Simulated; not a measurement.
# C3H6F2O: one molecule under many settings

Aim: run C3H6F2O under a spread of inputs, and see what each costs and gives.

Program: an electronic-structure code, Gaussian basis. Level of theory: the settings change from run to run. These are calculated values, not measurements.

## Step 1: The geometry

An earlier PBE0-D4 in a triple-zeta def2 set relaxation fixed the geometry.

SMILES `FCCOCF`, 12 atoms, charge 0, spin multiplicity 1.

Atoms are counted from 1 here; the program's logs count them from 0.

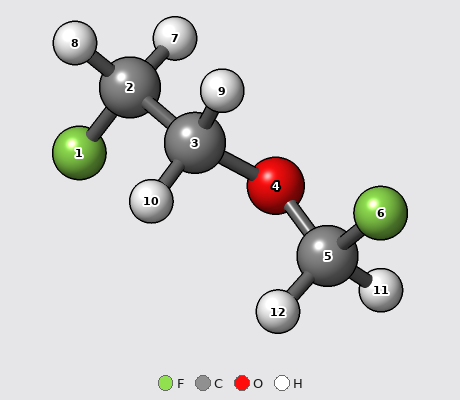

The structure; fluorine green, carbon grey, oxygen red, hydrogen white; atoms are numbered from 1 in the order of the file.

## Step 2: B97/def2-SVP

Set apart from the defaults: multiplicity 3, restricted open-shell orbitals, relativity set to none.

in.yaml

```yaml
crystal:
  periodic: [false, false, false]
  atoms:
    - {symbol: F, position_ang: [0.955872, -1.833914, -1.314185]}
    - {symbol: C, position_ang: [0.017848, -1.756801, -0.305485]}
    - {symbol: C, position_ang: [0.086461, -0.427371, 0.382216]}
    - {symbol: O, position_ang: [-0.402988, 0.569507, -0.492412]}
    - {symbol: C, position_ang: [-0.119667, 1.846482, -0.108679]}
    - {symbol: F, position_ang: [-0.834035, 2.198885, 1.022203]}
    - {symbol: H, position_ang: [-0.970383, -1.907663, -0.748940]}
    - {symbol: H, position_ang: [0.222068, -2.556521, 0.412984]}
    - {symbol: H, position_ang: [-0.517635, -0.465237, 1.296531]}
    - {symbol: H, position_ang: [1.125152, -0.207038, 0.663804]}
    - {symbol: H, position_ang: [-0.427132, 2.509696, -0.918425]}
    - {symbol: H, position_ang: [0.941439, 1.974875, 0.144588]}
basis:
  gaussian: {orbitals: def2-SVP}
magnetization: {spin_polarized: false, initial_magnetization: 2}
hamiltonian: {xc: {name: B97}, pseudopotentials: {relativity: none}}
output: {forces: true}
```

Command:

```
> dft run in.yaml --threads 4 --pin off --events-out ev --progress --plain --max-ram 10444MiB
```

The log of the run (excerpt; [...] marks lines left out):

```text
Functional definition: B97
  name "B97"
  cite "Becke, J. Chem. Phys. 107, 8554 (1997) doi:10.1063/1.475007"
[...]
      + integral(e_c_pw_opposite_spin*poly(b97_u_opposite, cos0, cos1, cos2))
1133 factors; integrals over basis functions are off by at most 1.5e-3 eV
[...]
a density is far from that of the atoms, so the factors are made again for it
1185 factors; integrals over basis functions are off by at most 1.4e-3 eV
[...]
mean field -10668.41365058 eV, -392.0569703483 hartree, gradient 1.4e-5 eV, S^2 2.000000; 0 other end points of the search recorded, 0 dependent functions left out
[...]
reference -10668.41368356 eV, -392.0569715602 hartree; 26, 24 occupied and 88, 90 virtual orbitals, 1185 factors
Total energy: -10668.41368356 eV, -392.0569715602 hartree
Atom 0 at     0.955872    -1.833914    -1.314185 Å, force     0.003246     0.062453     0.114656 eV/Å
Atom 1 at     0.017848    -1.756801    -0.305485 Å, force    -0.071106     0.463084    -0.550457 eV/Å
Atom 2 at     0.086461    -0.427371     0.382216 Å, force    -0.725407    -3.729462    -1.008671 eV/Å
Atom 3 at    -0.402988     0.569507    -0.492412 Å, force     1.114602    -0.274565     0.067319 eV/Å
Atom 4 at    -0.119667     1.846482    -0.108679 Å, force    -3.002633     3.718663     0.006514 eV/Å
Atom 5 at    -0.834035     2.198885     1.022203 Å, force     0.452439    -0.472483    -0.198034 eV/Å
Atom 6 at    -0.970383    -1.907663    -0.748940 Å, force    -0.411946    -0.363853    -0.181902 eV/Å
Atom 7 at     0.222068    -2.556521     0.412984 Å, force     0.103828    -0.612572     0.558033 eV/Å
Atom 8 at    -0.517635    -0.465237     1.296531 Å, force    -0.781623     0.339973     0.954788 eV/Å
Atom 9 at     1.125152    -0.207038     0.663804 Å, force     1.438707     1.617001     0.329985 eV/Å
Atom 10 at    -0.427132     2.509696    -0.918425 Å, force    -0.158834     0.170346    -0.345876 eV/Å
Atom 11 at     0.941439     1.974875     0.144588 Å, force     2.038726    -0.918585     0.253644 eV/Å
Dipole moment:    -0.517886    -0.059620    -0.071508 e Å
```

It took 28 s on 4 threads of Intel Xeon Platinum 8488C, shared host; peak memory 0.5 GiB.

Largest force 4.780 eV/Å, dipole 2.53 D.

## Step 3: revPBE/def2-SVPD

This run has finite nuclei, a point charge of 1.00 e beside it, D3(BJ) with three-body dispersion.

Changes to in.yaml since step 2:

```diff
@@ -16,5 +16,3 @@
 basis:
-  gaussian: {orbitals: def2-SVP}
-magnetization: {spin_polarized: false, initial_magnetization: 2}
-hamiltonian: {xc: {name: B97}, pseudopotentials: {relativity: none}}
-output: {forces: true}
+  gaussian: {orbitals: def2-SVPD, nuclear_model: gaussian, point_charges: [{charge: 1.00, position_ang: [4.966, 0.807, -0.564]}]}
+hamiltonian: {xc: {name: revPBE}, dispersion: d3bjatm}
```

The command is unchanged.

The log of the run:

```text
Functional definition: revPBE
  name "revPBE"
  cite "Zhang & Yang, Phys. Rev. Lett. 80, 890 (1998) doi:10.1103/PhysRevLett.80.890"
  cite "Perdew, Burke & Ernzerhof, Phys. Rev. Lett. 77, 3865 (1996) doi:10.1103/PhysRevLett.77.3865"
  parameter kappa = 1.245
  parameter beta = 0.06672455060314922
  exchange = pbe_x(kappa = kappa, mu = beta*pi^2/3)
  correlation = pbe_c(beta = beta)
1446 factors; their error is unknown
mean field evaluation 1: about -10672.4141 eV, gradient 5.3e1 eV
mean field evaluation 2: about -10661.6691 eV, gradient 9.0e1 eV
mean field evaluation 4: about -10678.5283 eV, gradient 6.0e0 eV
mean field evaluation 8: about -10678.5873 eV, gradient 1.4e-1 eV
mean field evaluation 16: about -10678.5008 eV, gradient 2.0e-4 eV
mean field -10678.50079432 eV, -392.4276660435 hartree, gradient 5.0e-5 eV, S^2 0.000000; 0 other end points of the search recorded, 0 dependent functions left out
reference -10678.50085493 eV, -392.4276682708 hartree; 25, 25 occupied and 152, 152 virtual orbitals, 1446 factors
Total energy: -10679.00836845 eV, -392.4463190486 hartree
```

Wall time 1.4 s (4 threads of Intel Xeon Platinum 8488C, shared host).

## Step 4: B3LYP/cc-pVTZ-DK

This run has multiplicity 3, restricted open-shell orbitals, atoms shaken by 0.03 Å, density fitting with cc-pVTZ-jkfit, D3(BJ) dispersion, high accuracy.

in.yaml

```yaml
crystal:
  periodic: [false, false, false]
  atoms:
    - {symbol: F, position_ang: [0.981862, -1.834631, -1.383194]}
    - {symbol: C, position_ang: [-0.000817, -1.745486, -0.317857]}
    - {symbol: C, position_ang: [0.081683, -0.466776, 0.319107]}
    - {symbol: O, position_ang: [-0.362402, 0.561492, -0.477970]}
    - {symbol: C, position_ang: [-0.142966, 1.856584, -0.089547]}
    - {symbol: F, position_ang: [-0.840485, 2.202633, 0.985425]}
    - {symbol: H, position_ang: [-0.966352, -1.880193, -0.769326]}
    - {symbol: H, position_ang: [0.215555, -2.577171, 0.396918]}
    - {symbol: H, position_ang: [-0.548809, -0.487886, 1.295400]}
    - {symbol: H, position_ang: [1.130093, -0.214330, 0.689762]}
    - {symbol: H, position_ang: [-0.472878, 2.495670, -0.929096]}
    - {symbol: H, position_ang: [0.908702, 2.023611, 0.141327]}
basis:
  gaussian: {orbitals: cc-pVTZ-DK, fitting: {mean_field: cc-pVTZ-jkfit}}
magnetization: {spin_polarized: false, initial_magnetization: 2}
hamiltonian: {xc: {name: B3LYP}, dispersion: d3bj}
accuracy: high
output: {forces: true}
```

Launched as before.

The log of the run (excerpt; [...] marks lines left out):

```text
Functional definition: B3LYP
  name "B3LYP"
  cite "Stephens, Devlin, Chabalowski & Frisch, J. Phys. Chem. 98, 11623 (1994) doi:10.1021/j100096a001"
  cite "Becke, Phys. Rev. A 38, 3098 (1988) doi:10.1103/PhysRevA.38.3098"
  cite "Lee, Yang & Parr, Phys. Rev. B 37, 785 (1988) doi:10.1103/PhysRevB.37.785"
  cite "Vosko, Wilk & Nusair, Can. J. Phys. 58, 1200 (1980) doi:10.1139/p80-159"
[...]
654 factors; integrals over basis functions are off by at most 8.3e-1 eV
[...]
mean field -10692.51696323 eV, -392.9427507502 hartree, gradient 2.7e-8 eV, S^2 2.000000; 9 other end points of the search recorded, 0 dependent functions left out
[...]
reference -10692.51700774 eV, -392.9427523862 hartree; 26, 24 occupied and 238, 240 virtual orbitals, 654 factors
Total energy: -10692.83331938 eV, -392.9543766245 hartree
Relativity: scalar
[...]
Atom 2 at     0.081683    -0.466776     0.319107 Å, force     1.523315     0.518569    -1.181572 eV/Å
Atom 3 at    -0.362402     0.561492    -0.477970 Å, force     0.096600    -2.021908    -0.055562 eV/Å
Atom 4 at    -0.142966     1.856584    -0.089547 Å, force     0.128357     3.202899    -1.096449 eV/Å
Atom 5 at    -0.840485     2.202633     0.985425 Å, force    -0.783245     0.106059     1.411747 eV/Å
Atom 6 at    -0.966352    -1.880193    -0.769326 Å, force    -0.366676    -0.355234    -0.174261 eV/Å
Atom 7 at     0.215555    -2.577171     0.396918 Å, force     0.008847     0.388137    -0.150423 eV/Å
Atom 8 at    -0.548809    -0.487886     1.295400 Å, force    -0.834001     0.303959     1.341879 eV/Å
Atom 9 at     1.130093    -0.214330     0.689762 Å, force    -0.414739     0.352223     0.392903 eV/Å
Atom 10 at    -0.472878     2.495670    -0.929096 Å, force     0.119224    -0.433849     0.233008 eV/Å
Atom 11 at     0.908702     2.023611     0.141327 Å, force     0.588594    -0.443673    -0.123656 eV/Å
Dipole moment:    -0.189876     0.350022    -0.318696 e Å
```

Run time: 24 s. Hardware: 4 threads of Intel Xeon Platinum 8488C, shared host; peak memory 0.87 GiB.

Largest force 3.388 eV/Å, dipole 2.45 D.

## Step 5: B97/aug-cc-pVDZ

Options: unrestricted orbitals, a grid of angular degree 11, high accuracy.

in.yaml

```yaml
crystal:
  periodic: [false, false, false]
  atoms:
    - {symbol: F, position_ang: [0.955872, -1.833914, -1.314185]}
    - {symbol: C, position_ang: [0.017848, -1.756801, -0.305485]}
    - {symbol: C, position_ang: [0.086461, -0.427371, 0.382216]}
    - {symbol: O, position_ang: [-0.402988, 0.569507, -0.492412]}
    - {symbol: C, position_ang: [-0.119667, 1.846482, -0.108679]}
    - {symbol: F, position_ang: [-0.834035, 2.198885, 1.022203]}
    - {symbol: H, position_ang: [-0.970383, -1.907663, -0.748940]}
    - {symbol: H, position_ang: [0.222068, -2.556521, 0.412984]}
    - {symbol: H, position_ang: [-0.517635, -0.465237, 1.296531]}
    - {symbol: H, position_ang: [1.125152, -0.207038, 0.663804]}
    - {symbol: H, position_ang: [-0.427132, 2.509696, -0.918425]}
    - {symbol: H, position_ang: [0.941439, 1.974875, 0.144588]}
basis:
  gaussian: {orbitals: aug-cc-pVDZ, final_grid: {core_spheres: 5, valence_spheres: 4, degree: 11}}
magnetization: {spin_polarized: true, initial_magnetization: 0}
hamiltonian: {xc: {name: B97}}
accuracy: high
```

Launched as before.

The log of the run (excerpt; [...] marks lines left out):

```text
Functional definition: B97
  name "B97"
  cite "Becke, J. Chem. Phys. 107, 8554 (1997) doi:10.1063/1.475007"
[...]
      + integral(e_c_pw_opposite_spin*poly(b97_u_opposite, cos0, cos1, cos2))
3882 factors; integrals over basis functions are off by at most 3.5e-9 eV
[...]
mean field -10687.11296144 eV, -392.7441573474 hartree, gradient 1.5e-8 eV, S^2 0.000000; 0 other end points of the search recorded, 0 dependent functions left out
reference -10687.11296701 eV, -392.7441575524 hartree; 25, 25 occupied and 167, 167 virtual orbitals, 3882 factors
Total energy: -10687.11296701 eV, -392.7441575524 hartree
```

It took 7.5 s on 4 threads of Intel Xeon Platinum 8488C, shared host; peak memory 1.4 GiB.

⟨S²⟩ 0.000.

## Step 6: r2SCAN/cc-pVTZ

This run has density fitting with def2-universal-jkfit.

Changes to in.yaml since step 5:

```diff
@@ -16,5 +16,3 @@
 basis:
-  gaussian: {orbitals: aug-cc-pVDZ, final_grid: {core_spheres: 5, valence_spheres: 4, degree: 11}}
-magnetization: {spin_polarized: true, initial_magnetization: 0}
-hamiltonian: {xc: {name: B97}}
-accuracy: high
+  gaussian: {orbitals: cc-pVTZ, fitting: {mean_field: def2-universal-jkfit}}
+hamiltonian: {xc: {name: r2SCAN}}
```

The command is unchanged.

The log of the run:

```text
Functional definition: r2SCAN
  name "r2SCAN"
  cite "Furness, Kaplan, Ning, Perdew & Sun, J. Phys. Chem. Lett. 11, 8208 (2020) doi:10.1021/acs.jpclett.0c02405"
  cite "Furness, Kaplan, Ning, Perdew & Sun, J. Phys. Chem. Lett. 11, 9248 (2020) doi:10.1021/acs.jpclett.0c03077"
  parent r2scan
  parameter k0 = 0.174
  parameter k1 = 0.065
  parameter a1 = 4.9479
  exchange = r2scan_x(k0 = k0, k1 = k1, a1 = a1)
  correlation = r2scan_c
564 factors; integrals over basis functions are off by at most 9.5e-1 eV
mean field evaluation 1: about -10682.1694 eV, gradient 5.5e1 eV
mean field evaluation 2: about -10678.6311 eV, gradient 6.9e1 eV
mean field evaluation 4: about -10688.0326 eV, gradient 4.1e0 eV
mean field evaluation 8: about -10688.0623 eV, gradient 2.4e-1 eV
mean field evaluation 16: about -10688.0624 eV, gradient 8.9e-5 eV
mean field -10688.06236067 eV, -392.7790471256 hartree, gradient 2.0e-5 eV, S^2 0.000000; 0 other end points of the search recorded, 0 dependent functions left out
reference -10688.06237128 eV, -392.7790475155 hartree; 25, 25 occupied and 239, 239 virtual orbitals, 564 factors
Total energy: -10688.06237128 eV, -392.7790475155 hartree
```

Run time: 2.4 s. Hardware: 4 threads of Intel Xeon Platinum 8488C, shared host; peak memory 0.37 GiB.

[end of part 1 of 2]
